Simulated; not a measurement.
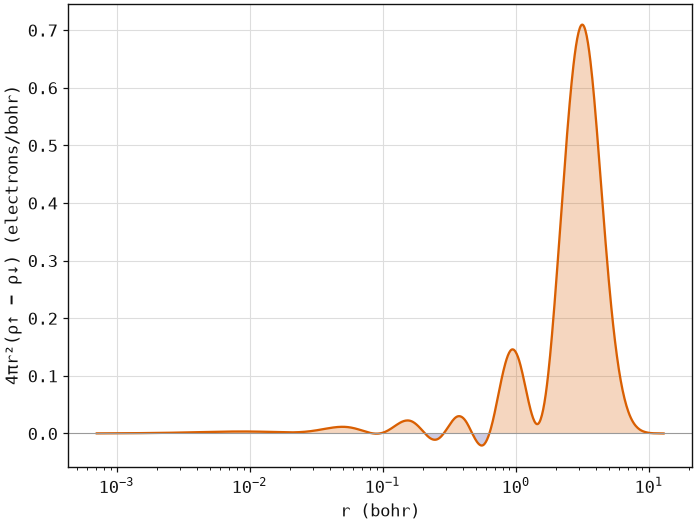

System: the Lu⁺ ion, configuration [Xe] 4f14 6s1 6p1 (high spin). Computed with the in-house radial solver: scalar-relativistic Kohn-Sham, PBE, spin-polarised, spherical densities, finite nucleus.

```
Z 71
configuration [Xe] 4f14 6s1 6p1
relativity scalar-relativistic
functional pbe,pbe
spin polarised
nucleus finite rms 5.37 fm
c 137.035999084
```

The plot shows the radial spin density.

Read the plot.

The curve integrates to 2 unpaired electrons, held by 6s (+1) and 6p (+1). Its largest value, 0.710 electrons/bohr, lies near r = 3.2 bohr. Regions of the opposite sign hold 0.0028 electrons in all, from the polarisation of filled shells.

The run behind this took 0.41 s on one thread (processor not recorded).
